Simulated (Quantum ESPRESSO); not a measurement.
# TePb (Fm-3m): functionals and potentials for phonons

Aim: how far do the phonons of TePb (Fm-3m) hang on the functional and the potentials?

Method: DFT LDA, scalar-relativistic, plane waves, GBRV ultrasoft pseudopotentials, in Quantum ESPRESSO 7.5.

Experimental background.

“Correlated local dipoles in PbTe” (2017, arxiv:1709.02863) reports for PbTe, rocksalt, by single-crystal x-ray diffraction (melt-grown single-crystal fragment, about 42 um across, 125 K): lattice constant a (cubic lattice constant a at 125 K) 6.4397 ± 0.0001 Å.

For PbTe, rock salt (bulk crystal, 5 K), “Lattice Properties of PbX (X = S, Se, Te): Experimental Studies and ab initio Calculations Including Spin-Orbit Effects” (2008, arxiv:0808.3152) quotes earlier work: infrared mode (TO at Gamma) 18 cm⁻¹ [soft, strongly anharmonic mode near a ferroelectric instability].

## (1) The structure

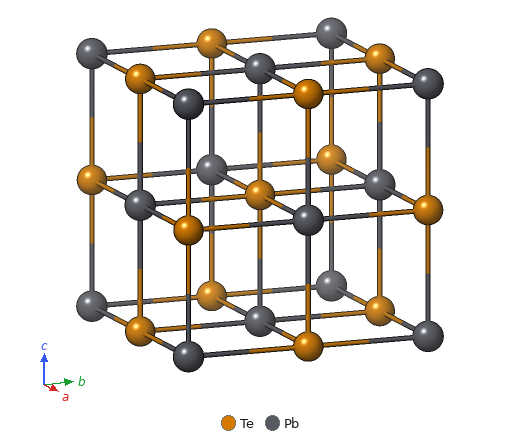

Start, viewed slightly off an axis; tellurium orange, lead dark grey. This picture shows the conventional cell, with its axes. Some periodic images of atoms are drawn too.

## (2) A probe with smearing

Before anything dear is run, a loose run with smearing shows whether this is a metal and how far the cell is from rest.

File probe.in:

```
&CONTROL
  calculation = 'scf'
  prefix      = 'x'
  outdir      = './tmp'
  pseudo_dir  = './pseudo'
  tprnfor     = .true.
  tstress     = .true.
  verbosity   = 'high'
/
&SYSTEM
  ibrav       = 2
  celldm(1)   = 12.21141022
  nat         = 2
  ntyp        = 2
  ecutwfc     = 40.0
  ecutrho     = 240.0
  occupations = 'smearing'
  smearing    = 'gaussian'
  degauss     = 0.01
/
&ELECTRONS
  conv_thr         = 1.0d-07
  mixing_beta      = 0.7
  electron_maxstep = 100
/
ATOMIC_SPECIES
 Te    127.6000  Te.upf
 Pb    207.2000  Pb.upf
ATOMIC_POSITIONS crystal
 Te     0.500000000   0.500000000   0.500000000
 Pb     0.000000000   0.000000000   0.000000000
K_POINTS automatic
 6 6 6 0 0 0
```

On the command line:

```
$ OMP_NUM_THREADS=1 mpirun -n 4 pw.x -nk 4 -in probe.in > probe.out
```

The program printed:

```text
[banners, grids, parts of the stress and lines that vanish by symmetry left out]
Program PWSCF v.7.5
     bravais-lattice index     =            2
     lattice parameter (alat)  =      12.2114  a.u.
[...]
kinetic-energy cutoff     =      40.0000  Ry
     charge density cutoff     =     240.0000  Ry
     scf convergence threshold =      1.0E-07
[...]
Exchange-correlation= SLA  PZ   NOGX NOGC
                           (   1   1   0   0   0   0   0)
[...]
48 Sym. Ops., with inversion, found
[...]
(     0          1          0      )
                  (     0          0          1      )
[...]
(  0.0000000  1.0000000  0.0000000 )
                  (  0.0000000  0.0000000  1.0000000 )
[...]
(     1          0         -1      )
                  (     0          0         -1      )
[...]
(     0          1         -1      )
                  (     0          1          0      )
[...]
( -1.0000000  0.0000000  0.0000000 )
                  (  0.0000000  1.0000000  0.0000000 )
[...]
number of k points=    16  Gaussian smearing, width (Ry)=  0.0100
[...]
c_bands:  1 eigenvalues not converged
[...]
End of self-consistent calculation
[...]
the Fermi energy is     7.4217 ev
!    total energy              =    -190.62287042 Ry
[...]
convergence has been achieved in   7 iterations
[...]
atom    1 type  1   force =     0.00000000    0.00000000    0.00000000
     atom    2 type  2   force =     0.00000000   -0.00000000    0.00000000
[...]
Total force =     0.000000     Total SCF correction =     0.000000
[...]
total   stress  (Ry/bohr**3)                   (kbar)     P=      -18.32
[...]
XML data file, charge density, pseudopotentials, collected wavefunctions

   JOB DONE.
```

Wall time 3.5 s (4 MPI ranks of Intel Xeon Platinum 8488C (Sapphire Rapids), shared host).

Read from the output:

```yaml
volume_per_atom: 33.73 Å³
pressure: -1.832 GPa
gap_on_the_k_mesh: 0.6235 eV
```

A gap of 0.62 eV opens on this mesh, so the crystal is taken as an insulator; the start stands at -1.8 GPa.

## (3) Relaxing the cell and atoms

The relaxation runs at a cutoff a fifth above that of the response, since stress converges more slowly with the basis than frequencies do. Forces and stress are brought to rest with tight thresholds.

File relax.in:

```
&CONTROL
  calculation   = 'vc-relax'
  prefix        = 'x'
  outdir        = './tmp'
  pseudo_dir    = './pseudo'
  tprnfor       = .true.
  tstress       = .true.
  forc_conv_thr = 2.0d-05
  etot_conv_thr = 1.0d-07
  nstep         = 40
/
&SYSTEM
  ibrav       = 2
  celldm(1)   = 12.21141022
  nat         = 2
  ntyp        = 2
  ecutwfc     = 48
  ecutrho     = 288.0
  occupations = 'fixed'
  nbnd        = 12
/
&ELECTRONS
  conv_thr         = 1.0d-11
  mixing_beta      = 0.7
  electron_maxstep = 100
/
&IONS
/
&CELL
  press_conv_thr = 0.2
/
ATOMIC_SPECIES
 Te    127.6000  Te.upf
 Pb    207.2000  Pb.upf
ATOMIC_POSITIONS crystal
 Te     0.500000000   0.500000000   0.500000000
 Pb     0.000000000   0.000000000   0.000000000
K_POINTS automatic
 8 8 8 0 0 0
```

On the command line:

```
$ OMP_NUM_THREADS=1 mpirun -n 4 pw.x -nk 4 -in relax.in > relax.out
```

The program printed:

```text
[banners, grids, parts of the stress and lines that vanish by symmetry left out]
[banner, memory and clock lines left out]
Program PWSCF v.7.5

[...]
kinetic-energy cutoff     =      48.0000  Ry
     charge density cutoff     =     288.0000  Ry
     scf convergence threshold =      1.0E-11
[...]
energy convergence thresh.=      1.0E-07
     force convergence thresh. =      2.0E-05
     press convergence thresh. =      2.0E-01
     Exchange-correlation= SLA  PZ   NOGX NOGC
                           (   1   1   0   0   0   0   0)
[...]
48 Sym. Ops., with inversion, found
[...]
number of k points=    29
[...]
c_bands:  4 eigenvalues not converged
     c_bands:  3 eigenvalues not converged
     c_bands:  2 eigenvalues not converged
[...]
End of self-consistent calculation
[...]
highest occupied, lowest unoccupied level (ev):     7.1103    7.7339
!    total energy              =    -190.62309564 Ry
[...]
convergence has been achieved in  14 iterations
[...]
atom    1 type  1   force =     0.00000000    0.00000000    0.00000000
     atom    2 type  2   force =     0.00000000    0.00000000    0.00000000
     Total force =     0.000000     Total SCF correction =     0.000000
[...]
total   stress  (Ry/bohr**3)                   (kbar)     P=      -18.72
[...]
number of bfgs steps    =   0
[...]
CELL_PARAMETERS (alat= 12.21141022)
[...]
ATOMIC_POSITIONS (crystal)
Te               0.5000000000        0.5000000000        0.5000000000
Pb               0.0000000000        0.0000000000       -0.0000000000
[...]
New effective cutoffs (rho, wfc):  288.55   48.30
[...]
End of self-consistent calculation
[...]
highest occupied, lowest unoccupied level (ev):     7.2544    7.8574
!    total energy              =    -190.62358282 Ry
[...]
convergence has been achieved in   9 iterations
[...]
atom    1 type  1   force =     0.00000000    0.00000000    0.00000000
     atom    2 type  2   force =    -0.00000000   -0.00000000    0.00000000
     Total force =     0.000000     Total SCF correction =     0.000000
[...]
total   stress  (Ry/bohr**3)                   (kbar)     P=      -14.74
[...]
number of bfgs steps    =   1
[...]
CELL_PARAMETERS (alat= 12.21141022)
[...]
ATOMIC_POSITIONS (crystal)
Te               0.5000000000        0.5000000000        0.5000000000
Pb               0.0000000000       -0.0000000000       -0.0000000000
[...]
New effective cutoffs (rho, wfc):  291.34   48.77
[...]
End of self-consistent calculation
[...]
highest occupied, lowest unoccupied level (ev):     7.4747    8.0455
!    total energy              =    -190.62408885 Ry
[...]
convergence has been achieved in  11 iterations
[...]
atom    1 type  1   force =    -0.00000000    0.00000000    0.00000000
     atom    2 type  2   force =     0.00000000    0.00000000    0.00000000
     Total force =     0.000000     Total SCF correction =     0.000000
[...]
total   stress  (Ry/bohr**3)                   (kbar)     P=       -8.37
[...]
number of bfgs steps    =   2
[...]
CELL_PARAMETERS (alat= 12.21141022)
[...]
ATOMIC_POSITIONS (crystal)
[...]
New effective cutoffs (rho, wfc):  294.98   49.38
[...]
End of self-consistent calculation
[...]
highest occupied, lowest unoccupied level (ev):     7.7658    8.2928
!    total energy              =    -190.62430275 Ry
[...]
convergence has been achieved in  15 iterations
[...]
atom    1 type  1   force =     0.00000000    0.00000000    0.00000000
     atom    2 type  2   force =    -0.00000000   -0.00000000    0.00000000
     Total force =     0.000000     Total SCF correction =     0.000000
[...]
total   stress  (Ry/bohr**3)                   (kbar)     P=        0.52
[...]
number of bfgs steps    =   3
[...]
CELL_PARAMETERS (alat= 12.21141022)
[...]
ATOMIC_POSITIONS (crystal)
[...]
New effective cutoffs (rho, wfc):  294.77   49.34
[...]
End of self-consistent calculation
[...]
highest occupied, lowest unoccupied level (ev):     7.7487    8.2783
!    total energy              =    -190.62430356 Ry
[...]
convergence has been achieved in  13 iterations
[...]
atom    1 type  1   force =     0.00000000    0.00000000    0.00000000
     atom    2 type  2   force =     0.00000000    0.00000000    0.00000000
     Total force =     0.000000     Total SCF correction =     0.000000
[...]
total   stress  (Ry/bohr**3)                   (kbar)     P=       -0.02
[...]
number of bfgs steps    =   4
[...]
small trust_radius: resetting bfgs history
[...]
CELL_PARAMETERS (alat= 12.21141022)
[...]
ATOMIC_POSITIONS (crystal)
[...]
New effective cutoffs (rho, wfc):  294.77   49.34
[...]
End of self-consistent calculation
[...]
highest occupied, lowest unoccupied level (ev):     7.7488    8.2785
!    total energy              =    -190.62430356 Ry
[...]
convergence has been achieved in   3 iterations
[...]
atom    1 type  1   force =     0.00000000    0.00000000    0.00000000
     atom    2 type  2   force =     0.00000000    0.00000000    0.00000000
     Total force =     0.000000     Total SCF correction =     0.000000
[...]
total   stress  (Ry/bohr**3)                   (kbar)     P=       -0.01
[...]
bfgs converged in   6 scf cycles and   5 bfgs steps
[...]
End of BFGS Geometry Optimization
     Final enthalpy           =    -190.6243035580 Ry
     File ./tmp/x.bfgs deleted, as requested
[...]
CELL_PARAMETERS (alat= 12.21141022)
[...]
ATOMIC_POSITIONS (crystal)
Te               0.5000000000        0.5000000000        0.5000000000
Pb               0.0000000000       -0.0000000000       -0.0000000000
[...]
Final scf calculation at the relaxed structure.
[...]
kinetic-energy cutoff     =      48.0000  Ry
     charge density cutoff     =     288.0000  Ry
     scf convergence threshold =      1.0E-13
[...]
press convergence thresh. =      2.0E-01
     Exchange-correlation= SLA  PZ   NOGX NOGC
                           (   1   1   0   0   0   0   0)
[...]
48 Sym. Ops., with inversion, found
[...]
number of k points=    29
[...]
c_bands:  1 eigenvalues not converged
     c_bands:  1 eigenvalues not converged
[...]
End of self-consistent calculation
[...]
highest occupied, lowest unoccupied level (ev):     7.7488    8.2785
!    total energy              =    -190.62425948 Ry
[...]
convergence has been achieved in  13 iterations
[...]
atom    1 type  1   force =    -0.00000000   -0.00000000    0.00000000
     atom    2 type  2   force =     0.00000000    0.00000000   -0.00000000
     Total force =     0.000000     Total SCF correction =     0.000000
[...]
total   stress  (Ry/bohr**3)                   (kbar)     P=       -0.09
[...]
XML data file, charge density, pseudopotentials, collected wavefunctions
```

It took 39 s on 4 MPI ranks.

Step by step:

```csv
step,energy less that of the first step (eV),largest force (eV/Å),pressure (GPa),volume (Å³)
1,0.0000,0.0000,-1.87,67.46
2,-0.0066,0.0000,-1.47,66.82
3,-0.0135,0.0000,-0.84,65.86
4,-0.0164,0.0000,0.05,64.65
5,-0.0164,0.0000,0.00,64.72
6,-0.0164,0.0000,0.00,64.72
7,-0.0158,0.0000,-0.01,64.72
```

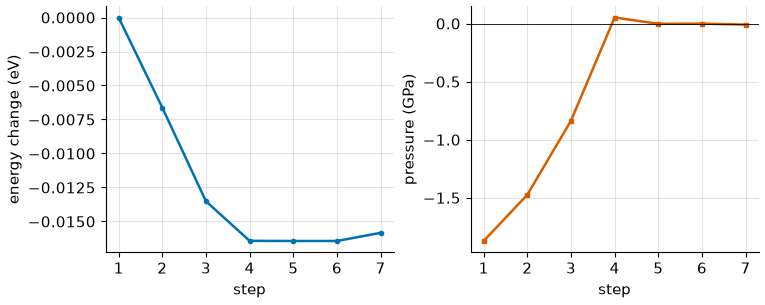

Energy and pressure along the relaxation.

```csv
"conventional cell, symmetrised",before,after,change
a (Å),6.462,6.373,-1.4 %
b (Å),6.462,6.373,-1.4 %
c (Å),6.462,6.373,-1.4 %
volume (Å³/atom),33.73,32.36,-4.1 %
```

Final coordinates:

```
Te Pb
1.0
    -3.18659    0.00000    3.18659
     0.00000    3.18659    3.18659
    -3.18659    3.18659    0.00000
Te Pb
1 1
Direct
  0.50000 0.50000 0.50000
  0.00000 0.00000 0.00000
```

The last row of the table of steps is pw.x's closing run on a basis chosen anew for the final cell, so its energy can jump.

This step gave:

```
volume per atom   : 32.36 Å³
pressure          : -0.009 GPa
gap on the k-mesh : 0.5297 eV
```

The volume changes by -4.1 % from the cell with which this run began.

## (4) Self-consistent run for the response

The response is built on this ground state, so it is converged far tighter than an energy would need. With a gap, occupations are fixed, which also allows the response to an electric field.

File scf.in:

```
&CONTROL
  calculation = 'scf'
  prefix      = 'x'
  outdir      = './tmp'
  pseudo_dir  = './pseudo'
  tprnfor     = .true.
  tstress     = .true.
/
&SYSTEM
  ibrav       = 2
  celldm(1)   = 12.0435533
  nat         = 2
  ntyp        = 2
  ecutwfc     = 40.0
  ecutrho     = 240.0
  occupations = 'fixed'
  nbnd        = 12
/
&ELECTRONS
  conv_thr         = 1.0d-12
  mixing_beta      = 0.7
  electron_maxstep = 100
/
ATOMIC_SPECIES
 Te    127.6000  Te.upf
 Pb    207.2000  Pb.upf
ATOMIC_POSITIONS crystal
 Te     0.500000000   0.500000000   0.500000000
 Pb     0.000000000   0.000000000   0.000000000
K_POINTS automatic
 8 8 8 0 0 0
```

On the command line:

```
$ OMP_NUM_THREADS=1 mpirun -n 4 pw.x -nk 4 -in scf.in > scf.out
```

The program printed:

```text
[banners, grids, parts of the stress and lines that vanish by symmetry left out]
[banner, memory and clock lines left out]
Program PWSCF v.7.5

[...]
kinetic-energy cutoff     =      40.0000  Ry
     charge density cutoff     =     240.0000  Ry
     scf convergence threshold =      1.0E-12
[...]
Exchange-correlation= SLA  PZ   NOGX NOGC
                           (   1   1   0   0   0   0   0)
[...]
48 Sym. Ops., with inversion, found
[...]
number of k points=    29
[...]
c_bands:  3 eigenvalues not converged
     c_bands:  4 eigenvalues not converged
     c_bands:  2 eigenvalues not converged
     c_bands:  4 eigenvalues not converged
     c_bands:  2 eigenvalues not converged
[...]
End of self-consistent calculation
[...]
highest occupied, lowest unoccupied level (ev):     7.7488    8.2784
!    total energy              =    -190.62395535 Ry
[...]
convergence has been achieved in  13 iterations
[...]
atom    1 type  1   force =     0.00000000    0.00000000    0.00000000
     atom    2 type  2   force =     0.00000000    0.00000000    0.00000000
     Total force =     0.000000     Total SCF correction =     0.000000
[...]
total   stress  (Ry/bohr**3)                   (kbar)     P=        0.19
[...]
XML data file, charge density, pseudopotentials, collected wavefunctions
```

Run time: 7.4 s. Hardware: 4 MPI ranks; 28 s of CPU time.

This step gave:

```yaml
pressure: 0.019 GPa
gap_on_the_k_mesh: 0.5296 eV
```

The cell stands at 0.019 GPa, close enough for phonons.

(Continued in part 2 of 5.)

[Host names and launcher messages were left out of these logs when they were recorded.]

[Logs are printed without paths, hosts, clocks, repeated set-up lines and the standing remarks that a program may print on its own settings, such as how far it seeks lower states.]

[Hosts, paths, dates, database ids (printed as entryN), source tags and the programs' standing remarks are cut or masked in the printed files.]
